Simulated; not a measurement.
# How the lattice of Ge takes up heat

Ge, hexagonal, space group P6₃/mmc (No. 194); a = 3.791 Å and c = 6.263 Å. The phonons behind the curve were computed with PBEsol by density-functional perturbation theory on 3 × 3 × 2 wavevectors (a plane-wave cutoff of 420 eV and 12 × 12 × 8 k-points), at the computed lattice constants.

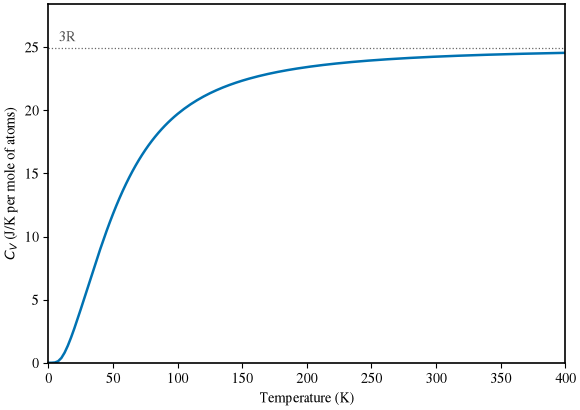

At 300 K the heat capacity is 24.2 J/K per mole of atoms, 97 % of the classical 3R = 24.9. It passes half of the classical value at 53 K. The highest phonon frequency is 191 cm⁻¹, which corresponds to 275 K: far below that temperature the stiffest modes are hardly excited. The calculation is harmonic and at constant volume, so a measured heat capacity at constant pressure lies somewhat higher at high temperature.

Ge normally takes another structure (Fd3̄m).

Measured cost: 14 min on 8 threads of Intel Xeon at 2.70GHz, shared host (DFPT phonons, PBEsol, Ge, 4 atoms, k-mesh 12×12×8, cutoff 420 eV, q-mesh 3×3×2).
